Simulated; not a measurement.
## Cl_S in ZnS (F-43m): charge-transition levels and formation energies

Charge states of Cl_S in ZnS (F-43m), set against the band edges. Model: a cell of 54 host atoms with 1 S taken out and 1 Cl put in.

Calculated with an electronic-structure code; place-levels on r2SCAN runs: charge-transition levels and formation energies with image-charge correction and potential alignment at the atomic sites; PAW set soft_1.

The experiments to compare with:

“Electronic, vibrational, and thermodynamic properties of ZnS (zincblende and rocksalt structure)” (2009, arxiv:0911.5022) quotes from earlier work for ZnS, zincblende (literature value, sample not described, 19 K): band gap (direct gap E0 at Gamma) 3.85 eV [literature value at 19 K; includes electron-phonon renormalization, which the paper puts …].

## 1. Set-up

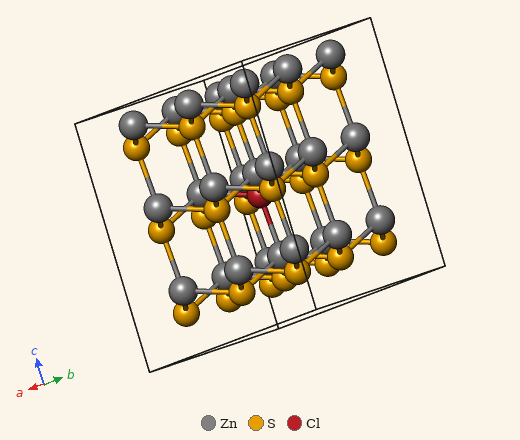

The cell as given, slightly off an axis (zinc grey, sulfur orange, chlorine red).

The cell holds 54 atoms: 27 Zn, 26 S and 1 Cl. Its edges and angles: a = 11.435 Å, b = 11.435 Å, c = 11.435 Å, α = 60.0°, β = 60.0°, γ = 60.0°. It derives from ZnS (space group F-43m). Nearest the centre at fractional (0.250, 0.583, 0.583): Cl10 at 0.00 Å, Zn35 at 2.33 Å, Zn17 at 2.33 Å, Zn29 at 2.33 Å, Zn33 at 2.33 Å, S16 at 3.81 Å, S12 at 3.81 Å, S52 at 3.81 Å.

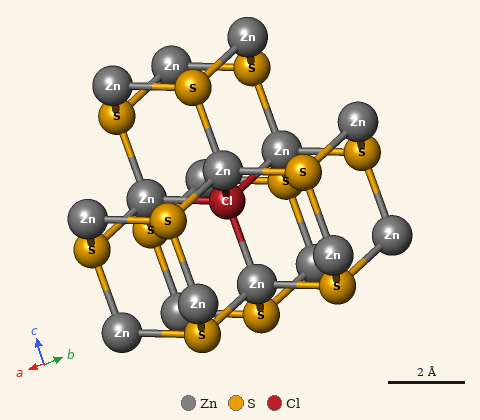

The atoms within 5 Å of the centre.

As a file:

```xyz
54
Lattice="0.0000 8.0855 8.0855 8.0855 0.0000 8.0855 8.0855 8.0855 0.0000" Properties=species:S:1:pos:R:3 pbc="T T T"
Zn    0.0000    0.0000    0.0000
S     4.0427    4.0427    4.0427
Zn    2.6952    2.6952    0.0000
S     6.7379    6.7379    4.0427
Zn    5.3903    5.3903    0.0000
S     9.4331    9.4331    4.0427
Zn    2.6952    0.0000    2.6952
S     6.7379    4.0427    6.7379
Zn    5.3903    2.6952    2.6952
Cl    9.4331    6.7379    6.7379
Zn    8.0855    5.3903    2.6952
S    12.1282    9.4331    6.7379
Zn    5.3903    0.0000    5.3903
S     9.4331    4.0427    9.4331
Zn    8.0855    2.6952    5.3903
S    12.1282    6.7379    9.4331
Zn   10.7806    5.3903    5.3903
S    14.8234    9.4331    9.4331
Zn    0.0000    2.6952    2.6952
S     4.0427    6.7379    6.7379
Zn    2.6952    5.3903    2.6952
S     6.7379    9.4331    6.7379
Zn    5.3903    8.0855    2.6952
S     9.4331   12.1282    6.7379
Zn    2.6952    2.6952    5.3903
S     6.7379    6.7379    9.4331
Zn    5.3903    5.3903    5.3903
S     9.4331    9.4331    9.4331
Zn    8.0855    8.0855    5.3903
S    12.1282   12.1282    9.4331
Zn    5.3903    2.6952    8.0855
S     9.4331    6.7379   12.1282
Zn    8.0855    5.3903    8.0855
S    12.1282    9.4331   12.1282
Zn   10.7806    8.0855    8.0855
S    14.8234   12.1282   12.1282
Zn    0.0000    5.3903    5.3903
S     4.0427    9.4331    9.4331
Zn    2.6952    8.0855    5.3903
S     6.7379   12.1282    9.4331
Zn    5.3903   10.7806    5.3903
S     9.4331   14.8234    9.4331
Zn    2.6952    5.3903    8.0855
S     6.7379    9.4331   12.1282
Zn    5.3903    8.0855    8.0855
S     9.4331   12.1282   12.1282
Zn    8.0855   10.7806    8.0855
S    12.1282   14.8234   12.1282
Zn    5.3903    5.3903   10.7806
S     9.4331    9.4331   14.8234
Zn    8.0855    8.0855   10.7806
S    12.1282   12.1282   14.8234
Zn   10.7806   10.7806   10.7806
S    14.8234   14.8234   14.8234
```

Screening for the image-charge correction: ε∞ = 6.09, ε0 = 9.21, computed on the host (DFPT, PBEsol, on the r2SCAN cell), and a cell off the functional's own equilibrium shifts the ionic part.

The cell's shortest repeat is 11.4 Å.

## 2. The runs of each charge state

Levels follow from differences of total energies between charge states, each relaxed by itself.

Each atom starts 0.05 Å or so off its site in a random direction: a symmetric start keeps its symmetry, and would miss off-centre moves and Jahn–Teller distortions. Forces are taken at one point at (¼, ¼, ¼). The cell holds 1 electron more than the neutral one, with a uniform background that keeps it neutral on the whole.

The sampling was tested on the host first: at the k-points planned (1x1x1 shifted 0.25 0.25 0.25) its energy lies 0.049 eV an atom from the dense-mesh value, so the final energies take a denser sampling.

One of the inputs; charge, spin and start change from state to state.

File qm1.relax/input.yaml:

```yaml
crystal:
  lattice:
    - [0.0, 2.69516123, 2.69516123]
    - [2.69516123, 0.0, 2.69516123]
    - [2.69516123, 2.69516123, 0.0]
  atoms:
    - { symbol: Zn, position: [0.0, 0.0, 0.0] }
    - { symbol: S, position: [0.75, 0.75, 0.75] }
  supercell: [3, 3, 3]
  defects: [{ substitution: { at: 9, symbol: Cl } }]
total_charge: -1
basis:
  ecutwfc: 500
  xc_grid: 2
hamiltonian:
  xc: r2scan
  pseudopotentials: { kind: paw, paw: { folder: soft_1 } }
kpoints:
  mp_grid: { grid: [1, 1, 1], shift: [0.25, 0.25, 0.25] }
scf:
  occupations: { method: fixed }
  max_iter: 100
output:
  forces: true
  charged_corrections: { epsilon: 6.09, static_epsilon: 9.21 }
relax:
  f_tol: 0.02
  max_steps: 80
  random_displacement: { amplitude: 0.05, seed: 7726 }
checkpoint:
  write: "../qm1.relax.run"
  compress: false
  write_wavefunctions: true
  write_every: 100000
```

On the command line:

```console
> dft run input.yaml --threads 4 --pin off --max-ram 15073MiB --backend cpu --events-out ev --progress --plain --runs-dir out
```

Defect states can disperse in a cell of this size, so the energy is taken again at a 2×2×2 shifted mesh, on the relaxed structure.

The run of this state that the levels use, under r2SCAN:

File qm1.point/input.yaml:

```yaml
crystal:
  checkpoint: "../qm1.relax.run"
  host: checkpoint
total_charge: -1
basis:
  ecutwfc: 500
  xc_grid: 2
hamiltonian:
  xc: r2scan
  pseudopotentials: { kind: paw, paw: { folder: soft_1 } }
kpoints:
  mp_grid: { grid: [2, 2, 2], shift: [0.5, 0.5, 0.5] }
scf:
  occupations: { method: fermi_dirac, width: 0.01 }
  max_iter: 100
output:
  forces: true
  eigenvalues: true
  charged_corrections:
    epsilon: 6.09
    static_epsilon: 9.21
    defect_position: [0.25, 0.583333, 0.583333]
  eigenstates: { localisation: true }
  populations: true
  band_densities: [{ bands: [v1, v1] }, { bands: [c1, c1] }]
  write_density: true
  write_potential: true
  volumetric_format: npy
  elf: true
checkpoint:
  read: "../qm1.relax.run"
  write: "../qm1.point.run"
  compress: false
  write_wavefunctions: false
  write_every: 100000
```

Relaxations under r2SCAN at one point at (¼, ¼, ¼); times on 4 threads of Arm Neoverse V1, shared host:

```csv
charge,moment (μB),occupations,outcome,steps,largest displacement against the far atoms (Å),time
−1,0,fixed,converged,4,0.18,2.7 min
0,1,fixed,converged,6,0.20,8 min
+1,0,fixed,converged,5,0.24,2.9 min
−1,2,fixed,converged,6,0.28,7.9 min
```

Single points under r2SCAN at a 2×2×2 shifted mesh; times on 4 threads of Arm Neoverse V1, shared host:

```
charge  moment (μB)  occupations    outcome     time
    −1            0  fermi-dirac  converged  5.2 min
     0            1  fermi-dirac  converged  7.7 min
    +1            0  fermi-dirac  converged  3.7 min
    −1            2  fermi-dirac  converged  8.7 min
```

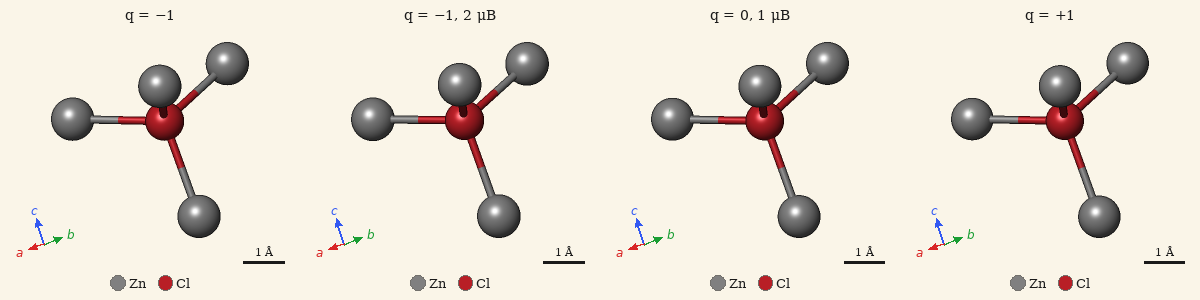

The structures near the centre after relaxation with r2SCAN, by charge.

Distances (Å) from Cl10 to the nearest atoms after relaxation with r2SCAN:

```csv
charge,moment (μB),1.,2.,3.,4.,5.,6.
−1,0,Zn 2.50,Zn 2.51,Zn 2.51,Zn 2.51,S 3.81,S 3.81
−1,2,Zn 2.51,Zn 2.51,Zn 2.51,Zn 2.51,S 3.77,S 3.77
0,1,Zn 2.52,Zn 2.54,Zn 2.54,Zn 2.54,S 3.81,S 3.81
+1,0,Zn 2.52,Zn 2.57,Zn 2.58,Zn 2.58,S 3.80,S 3.81
```

## 3. Levels against the band edges, r2SCAN

A charged cell interacts with its images and the background, and its potential has another zero than the host's. place-levels removes the first by a point-charge model, screened by the static dielectric constant since the ions have relaxed around the charge, and the second by comparing potentials at atoms far from the defect.

The host is a run of the defect-free crystal in the same cutoffs, grids and k-points, so that basis and sampling errors cancel in part in the differences. The host is run in a cell of 2 atoms on a matching mesh. Its band edges are searched through the zone by a band path, so the gap is smaller than, or equal to, that on the mesh. Chemical potentials are energies per atom of S (S12 rings, Pnnm, not the stable S8 form) and Cl (Cl2 molecule), run with the same functional and cutoff.

File levels.point.yaml:

```yaml
host:
  run: host.point.run
states: [qm1.point.run, q0_M1.point.run, qp1.point.run, qm1_M2.point.run]
geometry_from:
  qm1.point.run: qm1.relax.run
  q0_M1.point.run: q0_M1.relax.run
  qp1.point.run: qp1.relax.run
  qm1_M2.point.run: qm1_M2.relax.run
  host.point.run: host.relax.run
chemical_potentials:
  S:
    energy: -905.804739
    dataset: "<sha256 of the dataset>"
  Cl:
    energy: -1083.515636
    dataset: "<sha256 of the dataset>"
epsilon: 6.09
static_epsilon: 9.21
vertical:
  - { from: qm1.point.run, to: qm1.point_neutral.run }
  - { from: qp1.point.run, to: qp1.point_neutral.run }
  - { from: qm1_M2.point.run, to: qm1_M2.point_neutral.run }
```

On the command line:

```console
> dft place-levels levels.point.yaml -- --threads 4 --pin off --max-ram 15073MiB
```

Numbers of over 12 decimals in the logs are rounded to 6 here.

The program printed:

```text
[... repeated set-up lines and file paths are left out, and long positions are rounded to six places ...]
(+1/0) 2.702 eV above the valence edge (+3.365 eV without the band-filling correction), in the conduction band; not on the lower envelope
(0/-1) 2.696 eV above the valence edge (+3.697 eV without the band-filling correction), 0.000 eV under the conduction edge; not on the lower envelope
(+1/-1) 2.699 eV above the valence edge (+3.531 eV without the band-filling correction), in the conduction band: charges between them are lowest nowhere
formation energy of charge +1: -1.105 eV with the Fermi level at the valence edge
formation energy of charge 0: +1.597 eV with the Fermi level at the valence edge
formation energy of charge -1: +4.293 eV with the Fermi level at the valence edge
vertical -1 to 0: no energy, since no alignment is typed
  the change from vertical[0].from (qm1.point.run) to vertical[0].to (qm1.point_neutral.run): by its potential at epsilon 6.09 it stands at 0.266 0.599 0.600, with an rms radius of about 4.9 Å (2.8 2.8 2.8 Å across the planes of the cell's vectors); [...]
vertical +1 to 0: no energy, since no alignment is typed
  the change from vertical[1].from (qp1.point.run) to vertical[1].to (qp1.point_neutral.run): by its potential at epsilon 6.09 it stands at 0.266 0.598 0.598, with an rms radius of about 4.2 Å (2.4 2.4 2.4 Å across the planes of the cell's vectors); [...]
vertical -1 to 0: no energy, since no alignment is typed
  the change from vertical[2].from (qm1_M2.point.run) to vertical[2].to (qm1_M2.point_neutral.run): by its potential at epsilon 6.09 it stands at 0.273 0.607 0.608, with an rms radius of about 5.3 Å (3.1 3.1 3.1 Å across the planes of the cell's vectors); [...]
  edges by r2scan, gap 2.696 eV; the host is sampled to repeats of 22.87 Å
  the defect's cells are sampled to repeats of 22.87 Å, like sampling
  charge +1: -114487.6153 eV with its correction of +0.192 eV, at epsilon 9.21, aligned at sites: -0.0299 eV, mean over 19 atomic sites at or beyond 5.72 Å from the defect at [0.2500, 0.5833, 0.5833], with +0.000000 for the charge's moments and without [...]
  charge 0: +0.000 eV for its dipole among its images, +0.000 omitted
  states[1] (q0_M1.point.run): levels filled in part (TS 0.005 eV): its energy is of no whole electron's
  charge -1: -114469.3698 eV with its correction of +0.116 eV, at epsilon 9.21, aligned at sites: +0.1056 eV, mean over 19 atomic sites at or beyond 5.72 Å from the defect at [0.2500, 0.5833, 0.5833], with +0.000000 for the charge's moments and without [...]
  states[0] (qm1.point.run): levels filled in part (TS 0.011 eV): its energy is of no whole electron's
  charge -1: states[3] (qm1_M2.point.run) stands 0.223 eV higher, with a moment of 2.00 μB against 0.00
  states[3] (qm1_M2.point.run): levels filled in part (TS 0.002 eV): its energy is of no whole electron's
  of states[2] (qp1.point.run): it parts from the run at its places by a charge that spreads by about 2.4 Å along one vector (1.6 Å or more is wide), by its potential at epsilon 6.09, taken for that of held ions (one typed too small widens it), where the cell [...]
  of states[1] (q0_M1.point.run): a band-filling correction moves a carrier to the host's band edge, which changes its energy by -0.663 eV; [...]
  of states[0] (qm1.point.run): how wide its charge is, is not read beside other atoms or cores, and a band state would take no correction. [...]
  of states[3] (qm1_M2.point.run): it parts from the run at its places by a charge that spreads by about 3.1 Å along one vector (1.6 Å or more is wide), by its potential at epsilon 6.09, taken for that of held ions (one typed too small widens it), where the [...]
  vertical[0].from (qm1.point.run): levels filled in part (TS 0.011 eV): its energy is of no whole electron's
  of vertical[0].from (qm1.point.run): it parts from the run at its places by a charge that spreads by about 2.8 Å along one vector (1.6 Å or more is wide), by its potential at epsilon 6.09, taken for that of held ions (one typed too small widens it), where [...]
  vertical[0].to (qm1.point_neutral.run): levels filled in part (TS 0.006 eV): its energy is of no whole electron's
  of vertical[0].to (qm1.point_neutral.run): its moments are held at its close (magnetization.spin_locking), by a field of 0.320 eV a Bohr magneton, and its energy and levels are of the state that this holds: a run that lets them go can end lower; [...]
  of vertical[1].from (qp1.point.run): it parts from the run at its places by a charge that spreads by about 2.4 Å along one vector (1.6 Å or more is wide), by its potential at epsilon 6.09, taken for that of held ions (one typed too small widens it), where [...]
  vertical[1].to (qp1.point_neutral.run): levels filled in part (TS 0.005 eV): its energy is of no whole electron's
  of vertical[1].to (qp1.point_neutral.run): its moments are held at its close (magnetization.spin_locking), by a field of 0.343 eV a Bohr magneton, and its energy and levels are of the state that this holds: a run that lets them go can end lower; [...]
  vertical[2].from (qm1_M2.point.run): levels filled in part (TS 0.002 eV): its energy is of no whole electron's
  of vertical[2].from (qm1_M2.point.run): its displacements don't fall off away from the defect: farther atoms stand 0.016 Å off the host's places. [...]
  vertical[2].to (qm1_M2.point_neutral.run): levels filled in part (TS 0.005 eV): its energy is of no whole electron's
  of vertical[2].to (qm1_M2.point_neutral.run): its displacements don't fall off away from the defect: farther atoms stand 0.016 Å off the host's places. [...]
```

The job ended after 0.47 s (4 threads of Arm Neoverse V1, shared host).

Levels between the charges placed, in eV above the valence top:

```
        gap (eV)  (+1/0)  (0/−1)
r2SCAN      2.70    2.70    2.70
```

Corrections by state:

```
charge  moment (μB)  image terms and alignment (eV)  band filling (eV)  ε used  over the lowest of its charge, as the program ranks them, band filling apart (eV)
    +1          0.0                           0.192                  -    9.21                                                                              0.000
     0          1.0                           0.000             -0.663       -                                                                              0.000
    −1          0.0                           0.116             -1.664    9.21                                                                              0.000
    −1          2.0                           0.111                  -    9.21                                                                              0.223
```

The charged structures listed were also run neutral, and place-levels reads from each pair, by the potential or the spins, how wide the charge is by which they differ; that can be the carrier of either run.

```csv
charge,rms radius (Å),spread where it is widest against the cell (Å),wide from (Å),reading
+1,4.2,2.43,1.62,wide
−1,4.9,2.81,1.62,wide
```

The neutral runs of these pairs need not share the spin of the lowest neutral state, and very wide values only mean spread over the cell.

From the program's caveats on the states, each cut to its opening words:

- charge +1: it parts from the run at its places by a charge that spreads by about 2.4 Å along one vector (1.6 Å or more is wide), by its potential at epsilon 6.09, taken [...]
- charge 0 (1 μB): a band-filling correction moves a carrier to the host's band edge, which changes its energy by -0.663 eV
- charge 0 (1 μB): its moments are held at its close (magnetization.spin_locking), by a field of 0.332 eV a Bohr magneton, and its energy and levels are of the state that this [...]
- charge 0 (1 μB), −1 (2 μB): flagged: stability check not made
- charge −1: how wide its charge is, is not read beside other atoms or cores, and a band state would take no correction
- charge −1: a band-filling correction moves a carrier to the host's band edge, which changes its energy by -1.664 eV
- charge −1 (2 μB): it parts from the run at its places by a charge that spreads by about 3.1 Å along one vector (1.6 Å or more is wide), by its potential at epsilon 6.09, taken [...]
- charge −1 (2 μB): its displacements don't fall off away from the defect: farther atoms stand 0.016 Å off the host's places
- charge −1 (2 μB): its moments are held at its close (magnetization.spin_locking), by a field of 0.392 eV a Bohr magneton, and its energy and levels are of the state that this [...]

The host's formation energy from the elements is -0.985 eV per atom; it sets how far the chemical potentials can move.

(Continued in part 2 of 2.)

[Logs are printed without paths, hosts, clocks, repeated set-up lines and the standing remarks that a program may print on its own settings, such as how far it seeks lower states.]

[Hosts, paths, dates, database ids (printed as entryN), source tags and the programs' standing remarks are cut or masked in the printed files.]

[Where a table of states has a column of steps, it counts the stored structures, which are thinned; the runs took as many ionic steps or more.]

[A defect's name tells the site on which it was built; relaxed atoms can leave that site.]

[For some hosts the program warned that the k-mesh of the response run may be too coarse for force constants and the static dielectric constant; such warnings are not shown here.]
